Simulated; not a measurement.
# HfSiSe: a Si atom hops into a vacancy

Aim: the barrier for Si4 to jump 2.58 Å into the empty Si site beside it, in a 2×2×1 supercell of HfSiSe with one Si atom removed. The band relaxes its own ends first.

Program: an electronic-structure code. Level of theory: DFT PBE, plane waves, PAW, scalar-relativistic, no spin polarisation. These are calculated values, not measurements.

## 1. The system as given

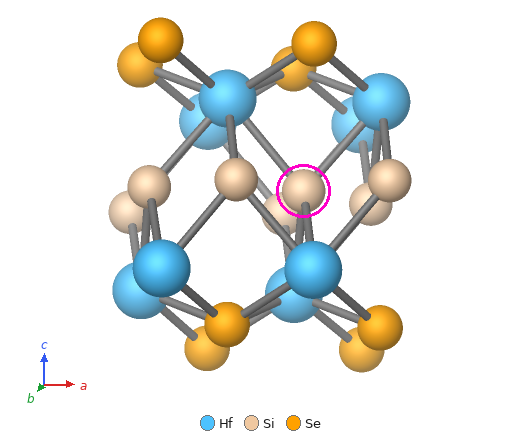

The starting structure, seen from a free direction (hafnium blue, silicon light orange, selenium orange). Each atom of the cell is drawn once, at one copy chosen for all pictures, so bonds across the cell's faces may be missing. Ringed: Si4.

The empty site lies at (-0.02, 3.62, -0.02) Å, and Si4 starts at (1.80, 1.80, 0.01) Å. All atoms were shaken by about 0.02 Å to break the symmetry.

Its coordinates follow in the input file.

## 2. Relaxing the ends and the band

crystal.atoms is the first end and neb.final_atoms the second, which differs in Si4 alone.

Input file input.yaml:

```yaml
crystal:
  lattice:
    - [7.223588, 0.0, 0.0]
    - [0.0, 7.223588, 0.0]
    - [0.0, 0.0, 8.278272]
  atoms:
    - { symbol: Hf, position: [0.00178646, 0.25157099, 0.2603532] }
    - { symbol: Hf, position: [0.24685073, -0.00749152, 0.74260404] }
    - { symbol: Si, position: [-0.00277524, 0.00215712, -0.00314507] }
    - { symbol: Si, position: [0.24900396, 0.24862311, 0.00074119] }
    - { symbol: Se, position: [-0.00052816, 0.24720855, 0.61580204] }
    - { symbol: Se, position: [0.25084336, 0.0031523, 0.38803054] }
    - { symbol: Hf, position: [0.00319309, 0.74921379, 0.26160264] }
    - { symbol: Hf, position: [0.25054187, 0.5025406, 0.74034863] }
    - { symbol: Si, position: [0.24825299, 0.75120464, 0.00119193] }
    - { symbol: Se, position: [0.00018259, 0.74942223, 0.61369331] }
    - { symbol: Se, position: [0.24885584, 0.49885775, 0.3818367] }
    - { symbol: Hf, position: [0.50168743, 0.24659452, 0.25842007] }
    - { symbol: Hf, position: [0.75390666, -0.00089036, 0.73916361] }
    - { symbol: Si, position: [0.49667004, 0.00251814, 0.00252773] }
    - { symbol: Si, position: [0.74691641, 0.2534096, 0.00438254] }
    - { symbol: Se, position: [0.49795033, 0.25023398, 0.61519638] }
    - { symbol: Se, position: [0.7502349, -0.00377675, 0.38837456] }
    - { symbol: Hf, position: [0.49883682, 0.74990694, 0.26032612] }
    - { symbol: Hf, position: [0.7535599, 0.5021207, 0.74260856] }
    - { symbol: Si, position: [0.50091166, 0.50237392, 0.00119221] }
    - { symbol: Si, position: [0.75029436, 0.74967503, -0.00280329] }
    - { symbol: Se, position: [0.50354552, 0.74826821, 0.6185365] }
    - { symbol: Se, position: [0.74890943, 0.50002129, 0.38439406] }
kpoints:
  mp_grid: { grid: [2, 2, 2] }
magnetization:
  spin_polarized: false
scf:
  occupations: { method: fermi_dirac, width: 0.1 }
hamiltonian:
  pseudopotentials: { kind: paw }
  xc: pbe
basis:
  ecutwfc: 420
neb:
  images: 3
  relax_end_points: true
  climbing: true
  f_tol: 0.05
  max_iterations: 40
  order_check: false
  final_atoms:
    - { symbol: Hf, position: [0.00178646, 0.25157099, 0.2603532] }
    - { symbol: Hf, position: [0.24685073, -0.00749152, 0.74260404] }
    - { symbol: Si, position: [-0.00277524, 0.00215712, -0.00314507] }
    - { symbol: Si, position: [-0.00274814, 0.50167959, -0.00275314] }
    - { symbol: Se, position: [-0.00052816, 0.24720855, 0.61580204] }
    - { symbol: Se, position: [0.25084336, 0.0031523, 0.38803054] }
    - { symbol: Hf, position: [0.00319309, 0.74921379, 0.26160264] }
    - { symbol: Hf, position: [0.25054187, 0.5025406, 0.74034863] }
    - { symbol: Si, position: [0.24825299, 0.75120464, 0.00119193] }
    - { symbol: Se, position: [0.00018259, 0.74942223, 0.61369331] }
    - { symbol: Se, position: [0.24885584, 0.49885775, 0.3818367] }
    - { symbol: Hf, position: [0.50168743, 0.24659452, 0.25842007] }
    - { symbol: Hf, position: [0.75390666, -0.00089036, 0.73916361] }
    - { symbol: Si, position: [0.49667004, 0.00251814, 0.00252773] }
    - { symbol: Si, position: [0.74691641, 0.2534096, 0.00438254] }
    - { symbol: Se, position: [0.49795033, 0.25023398, 0.61519638] }
    - { symbol: Se, position: [0.7502349, -0.00377675, 0.38837456] }
    - { symbol: Hf, position: [0.49883682, 0.74990694, 0.26032612] }
    - { symbol: Hf, position: [0.7535599, 0.5021207, 0.74260856] }
    - { symbol: Si, position: [0.50091166, 0.50237392, 0.00119221] }
    - { symbol: Si, position: [0.75029436, 0.74967503, -0.00280329] }
    - { symbol: Se, position: [0.50354552, 0.74826821, 0.6185365] }
    - { symbol: Se, position: [0.74890943, 0.50002129, 0.38439406] }
```

Command:

```sh
$ dft run input.yaml --threads 4 --pin off --max-ram 8192MiB --backend cpu --events-out ev --progress --plain --runs-dir out
```

Log, cut to the lines that bear on the results:

```text
Warning: neb: disabling space-group detection — the band's intermediate images generally break the endpoint symmetry, so no spatial operation reduces the k-mesh or symmetrises the density, except that a semilocal band can use its path's symmetry ahead of convergence; time reversal is [...]
Warning: RAYON_NUM_THREADS=4 ignored (pool sized by the plan → 4); use --threads N
[...]
Pseudopotentials: kind: paw
Pseudopotential: Hf, paw, valence charge 26, recommended cutoff 420 eV (normal), Hf.paw
Pseudopotential: Si, paw, valence charge 4, recommended cutoff 420 eV (normal), Si.paw
Pseudopotential: Se, paw, valence charge 16, recommended cutoff 420 eV (normal), Se.paw
Functional definition: PBE
[...]
parallel-image band execution: 3 concurrent image workers
NEB image 0
Crystal: 23 atoms, lattice volume = 431.962 Å³
Basis set: ecut = 420 eV, 8403 PW (Γ), exchange–correlation on 100×100×120 points (8 copies of the dense FFT grid, shifted against one another)
Bands: 219, of which v1, the nominal top of the filled ones, is band 182 counted from 1 (181 counted from 0)
Symmetry: 1 space group operations
k-points: 8
[...]
SCF iter   1: F=—  HF=-173994.942192 eV  |F-HF|=—  |Δ(HF+E_count)|=         —  Δρ=3.89e-3  dr2=8.05e-2  ethr=1.77e-3  ⟨swp⟩=5.2  Hψ=5942  notcnv=0  defer=11
[...]
NSCF: frozen V_eff on 8 k-points
NEB image 4
[...]
NSCF: frozen V_eff on 8 k-points
NEB end point (image 0): max|allowed force component| = 7.449e-1 eV/Å (the criterion of neb.relax_end_points is 1.000e-2)
NEB end point (image 4): max|allowed force component| = 7.796e-1 eV/Å (the criterion of neb.relax_end_points is 1.000e-2)
NEB image 0, for its relaxation
[...]
NEB image 0, for its relaxation
[...]
SCF iter  10: F=—  HF=-173995.156258 eV  |F-HF|=—  |Δ(HF+E_count)|=   7.63e-6  Δρ=2.03e-5  dr2=2.63e-6  ethr=3.11e-9  ⟨swp⟩=2.0  Hψ=3105  notcnv=0  defer=123
```

## 3. More of the same log

The log, continued, cut to the lines that bear on the results:

```text
SCF iter  11: F=—  HF=-173995.156257 eV  |F-HF|=—  |Δ(HF+E_count)|=   1.39e-7  Δρ=6.80e-6  dr2=4.36e-7  ethr=7.23e-10  ⟨swp⟩=2.0  Hψ=2477  notcnv=0  defer=123
[...]
NEB image 0, for its relaxation
[...]
NEB image 0, for its relaxation
[...]
NEB image 0
[...]
NSCF: frozen V_eff on 8 k-points
NEB end point (image 0): relaxed in 33 SCF iterations, 0.471499 eV lower, largest move of an atom 0.153 Å; not tested for a saddle point
NEB image 4, for its relaxation
[...]
NEB image 4, for its relaxation
[...]
NEB image 4, for its relaxation
[...]
NEB image 4, for its relaxation
[...]
NEB image 4, for its relaxation
[...]
NEB image 4
[...]
SCF iter   2: F=—  HF=-173995.419000 eV  |F-HF|=—  |Δ(HF+E_count)|=   1.02e-4  Δρ=1.82e-6  dr2=5.20e-8  ethr=2.52e-11  ⟨swp⟩=5.0  Hψ=6351  notcnv=0
```

## 4. The output, continued

Output, continued, cut to the lines that bear on the results:

```text
SCF iter   3: F=-173995.419000 eV  HF=-173995.419000 eV  |F-HF|=1.89e-8  |Δ(HF+E_count)|=   1.78e-9  Δρ=1.23e-6  dr2=2.96e-8  ethr=1.43e-11  ⟨swp⟩=3.0  Hψ=5050  notcnv=0
[...]
NSCF: frozen V_eff on 8 k-points
NEB end point (image 4): relaxed in 41 SCF iterations, 0.425421 eV lower, largest move of an atom 0.154 Å; not tested for a saddle point
NEB image 1
[...]
NEB image 2
[...]
NEB image 3
[...]
SCF iter  10: F=-173994.732243 eV  HF=-173994.732243 eV  |F-HF|=1.75e-8  |Δ(HF+E_count)|=   1.72e-8  Δρ=2.94e-6  dr2=6.37e-8  ethr=2.75e-11  ⟨swp⟩=5.0  Hψ=6447  notcnv=0
[...]
NEB iter   1: max|band force component| = 1.571e0 eV/Å  barrier→ = 1.3673 eV  barrier← = 1.3674 eV  Δτ_max = 0.2000 Å  (55 SCF iters)
[...]
NEB iter   4: max|band force component| = 7.921e-2 eV/Å  barrier→ = 1.0775 eV  barrier← = 1.0775 eV  CI = image 2  Δτ_max = 0.0064 Å  (28 SCF iters)
[...]
    - { symbol: Hf, position: [0.752299438536955, 0.00228630241258847, 0.7473822969401787] }
    - { symbol: Si, position: [0.5017192546188278, -0.0018412234530167083, 0.0005925086712340648] }
    - { symbol: Si, position: [0.7501165003971735, 0.2535436162390303, 0.002811513111027281] }
    - { symbol: Se, position: [0.5005660623897276, 0.2509081085505588, 0.6249515859081579] }
    - { symbol: Se, position: [0.7450828938029751, -0.004931727251568226, 0.3817322869622758] }
    - { symbol: Hf, position: [0.4975918781032792, 0.7475786959761147, 0.2538029779050049] }
    - { symbol: Hf, position: [0.7509832229296659, 0.49966754918209644, 0.7486187995578579] }
    - { symbol: Si, position: [0.49977177559132574, 0.4963190429001788, -0.0016258738310668721] }
    - { symbol: Si, position: [0.74817289680052, 0.7517052633414245, 0.0005926879628495894] }
    - { symbol: Se, position: [0.5048099060075236, 0.7547952039676906, 0.6194528851348999] }
    - { symbol: Se, position: [0.7493255579306244, 0.4989563525201294, 0.3762334149020639] }
```

Wall time 9.7 min (4 threads of Arm Neoverse V1, shared host); peak memory 3.4 GiB.

## 5. Images and barrier

Images 0 and 4 are the ends. Energies count from image 0; the path length is the program's own measure over all atoms.

| image | path (Å) | energy (eV) | Si4–Si21 (Å) | Si4–Si14 (Å) | Si4–Si15 (Å) | Si4–Si9 (Å) | Si4 x y z (Å) | band force (eV/Å) |
| --- | --- | --- | --- | --- | --- | --- | --- | --- |
| 0 | 0.000 | 0.0000 | 5.07 | 2.57 | 3.58 | 3.58 | 1.79 1.82 0.01 | - |
| 1 | 0.639 | 0.5222 | 4.47 | 3.20 | 3.20 | 3.20 | 1.36 2.25 0.01 | 0.034 |
| 2* | 1.278 | 1.0758 | 3.85 | 3.85 | 2.85 | 2.85 | 0.90 2.71 0.00 | 0.026 |
| 3 | 1.916 | 0.5227 | 3.20 | 4.47 | 2.61 | 2.61 | 0.45 3.16 0.00 | 0.034 |
| 4 | 2.554 | 0.0000 | 2.58 | 5.07 | 2.55 | 2.55 | 0.01 3.60 0.00 | - |

The star marks the climbing image.

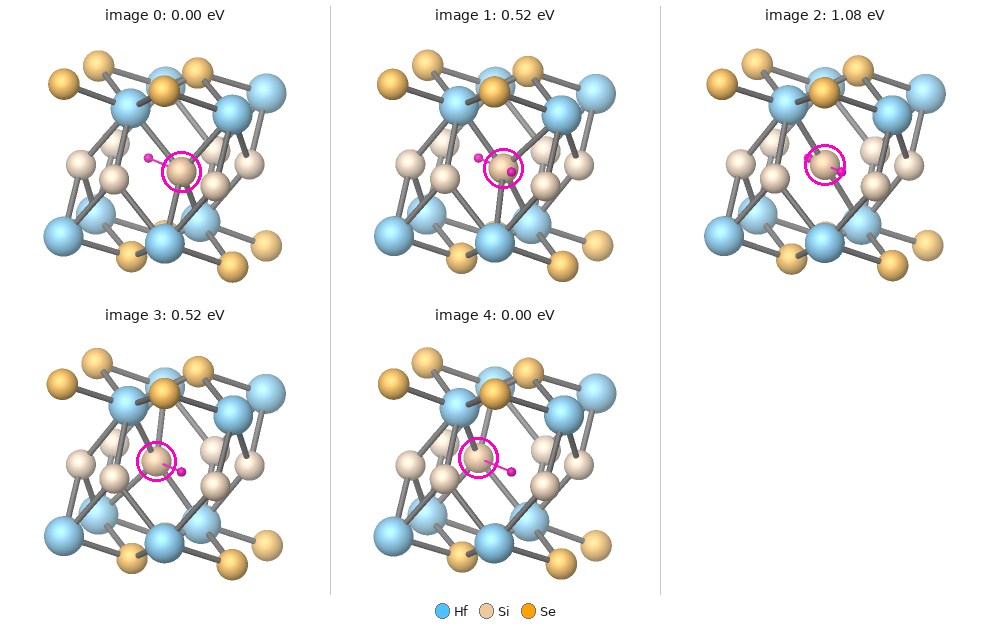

The images of the last band, seen slightly off an axis. Ringed: Si4. The magenta line is the track of the ringed atom over the whole band, with dots at its ends. Each atom of the cell is drawn once, at one copy chosen for all pictures, so bonds across the cell's faces may be missing; the others are paled. Sticks join atoms closer than a bonding distance in each image.

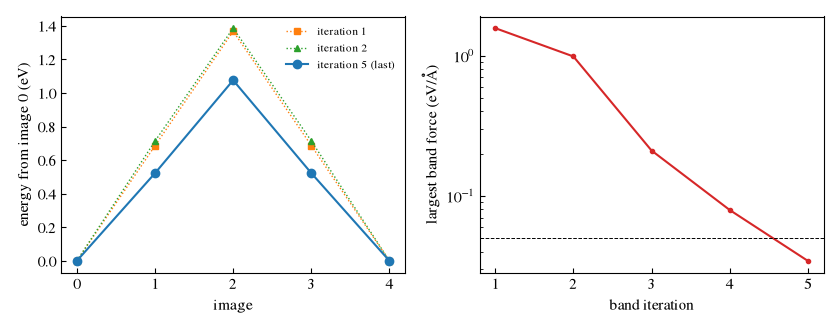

Left: energy of each image for early iterations and the last one (lines only join the points; early values far above the last band run off the scale). Right: the largest band force by iteration, with the threshold dashed.

The top of the band by iteration:

| iteration | highest image above image 0 (eV) | largest band force (eV/Å) |
| --- | --- | --- |
| 1 | 1.3673 | 1.571 |
| 2 | 1.3861 | 0.987 |
| 3 | 1.0930 | 0.210 |
| 4 | 1.0775 | 0.079 |
| 5 | 1.0758 | 0.034 |

Positions of all images (Å):

```xyz
23
Lattice="7.224 0.000 0.000 0.000 7.224 0.000 0.000 0.000 8.278" Properties=species:S:1:pos:R:3 pbc="T T T" image=0 dE=0.0000
Hf    0.000    1.748    2.093
Hf    1.806   -0.001    6.176
Si    0.000   -0.001   -0.012
Si    1.791    1.820    0.006
Se    0.000    1.845    5.229
Se    1.790   -0.001    3.167
Hf    0.000    5.473    2.093
Hf    1.863    3.611    6.196
Si    1.791    5.402    0.006
Se    0.000    5.377    5.229
Se    1.766    3.611    3.060
Hf    3.612    1.805    2.114
Hf    5.417   -0.001    6.176
Si    3.612   -0.001    0.006
Si    5.432    1.819    0.006
Se    3.612    1.821    5.123
Se    5.434   -0.001    3.167
Hf    3.612    5.417    2.114
Hf    5.361    3.611    6.196
Si    3.612    3.611    0.023
Si    5.432    5.402    0.006
Se    3.612    5.401    5.122
Se    5.458    3.611    3.060
23
Lattice="7.224 0.000 0.000 0.000 7.224 0.000 0.000 0.000 8.278" Properties=species:S:1:pos:R:3 pbc="T T T" image=1 dE=0.5222
Hf   -0.054    1.729    2.177
Hf    1.800    0.032    6.201
Si    0.030    0.004    0.013
Si    1.357    2.254    0.005
Se    0.008    1.833    5.175
Se    1.800   -0.012    3.144
Hf   -0.001    5.445    2.094
Hf    1.882    3.665    6.111
Si    1.796    5.425   -0.013
Se    0.009    5.407    5.204
Se    1.778    3.603    3.114
Hf    3.579    1.811    2.088
Hf    5.434    0.014    6.188
Si    3.620   -0.009    0.005
Si    5.409    1.815    0.023
Se    3.622    1.811    5.144
Se    5.401   -0.036    3.161
Hf    3.597    5.401    2.101
Hf    5.390    3.612    6.195
Si    3.606    3.581   -0.003
Si    5.418    5.416    0.005
Se    3.647    5.433    5.128
Se    5.428    3.602    3.085
23
Lattice="7.224 0.000 0.000 0.000 7.224 0.000 0.000 0.000 8.278" Properties=species:S:1:pos:R:3 pbc="T T T" image=2 dE=1.0758
Hf   -0.074    1.732    2.205
Hf    1.804    0.007    6.197
Si    0.026    0.001    0.023
Si    0.903    2.708    0.005
Se    0.013    1.819    5.153
Se    1.798   -0.005    3.115
Hf    0.002    5.410    2.091
Hf    1.879    3.685    6.083
Si    1.779    5.416   -0.013
Se    0.007    5.422    5.174
Se    1.792    3.598    3.135
Hf    3.604    1.807    2.091
Hf    5.434    0.017    6.187
Si    3.624   -0.013    0.005
Si    5.419    1.831    0.023
Se    3.616    1.812    5.174
Se    5.382   -0.036    3.160
Hf    3.594    5.400    2.101
Hf    5.425    3.609    6.197
Si    3.610    3.585   -0.013
Si    5.404    5.430    0.005
Se    3.647    5.452    5.128
Se    5.413    3.604    3.115
23
Lattice="7.224 0.000 0.000 0.000 7.224 0.000 0.000 0.000 8.278" Properties=species:S:1:pos:R:3 pbc="T T T" image=3 dE=0.5227
Hf   -0.077    1.752    2.177
Hf    1.806   -0.028    6.194
Si    0.010   -0.008    0.022
Si    0.449    3.162    0.005
Se    0.027    1.814    5.174
Se    1.796    0.010    3.084
Hf    0.005    5.385    2.087
Hf    1.859    3.688    6.111
Si    1.775    5.412   -0.004
Se    0.005    5.428    5.144
Se    1.797    3.584    3.114
Hf    3.639    1.805    2.093
Hf    5.432    0.016    6.187
Si    3.611    0.000    0.005
Si    5.422    1.836    0.013
Se    3.601    1.815    5.203
Se    5.382   -0.016    3.160
Hf    3.595    5.403    2.100
Hf    5.450    3.606    6.200
Si    3.619    3.601   -0.013
Si    5.409    5.426    0.005
Se    3.627    5.452    5.127
Se    5.406    3.606    3.144
23
Lattice="7.224 0.000 0.000 0.000 7.224 0.000 0.000 0.000 8.278" Properties=species:S:1:pos:R:3 pbc="T T T" image=4 dE=0.0000
Hf   -0.057    1.806    2.092
Hf    1.805   -0.056    6.195
Si    0.014    0.015    0.004
Si    0.014    3.597    0.004
Se    0.039    1.806    5.228
Se    1.805    0.040    3.059
Hf   -0.001    5.418    2.112
Hf    1.805    3.668    6.195
Si    1.805    5.418    0.021
Se    0.015    5.418    5.122
Se    1.805    3.572    3.059
Hf    3.668    1.806    2.092
Hf    5.417    0.000    6.175
Si    3.596    0.015    0.004
Si    5.417    1.806   -0.012
Se    3.571    1.806    5.228
Se    5.417    0.016    3.165
Hf    3.611    5.418    2.112
Hf    5.417    3.612    6.175
Si    3.596    3.597    0.004
Si    5.417    5.418    0.004
Se    3.595    5.418    5.122
Se    5.417    3.596    3.165
```

## 6. Outcome

| quantity | value |
| --- | --- |
| relaxation of the ends | 0.471 eV lower, moves up to 0.15 Å; 0.425 eV lower, moves up to 0.15 Å |
| barrier forwards | 1.08 eV |
| barrier backwards | 1.08 eV |
| second end relative to first | 0.000 eV |
| highest image | 2 of 0 to 4, climbing |
| band iterations | 5 |

In words: Along this path the system climbs 1.08 eV from the first end (42 kT at 300 K), which at an assumed attempt frequency of 10^13 s⁻¹ means a rate near 10^-5 s⁻¹. Both ends agree in energy to 1 meV. The input switches the test of curvatures off, so the top was not shown to be a first-order saddle. In 23 atoms the vacancy feels its images, and neither cell size nor mesh was tested.
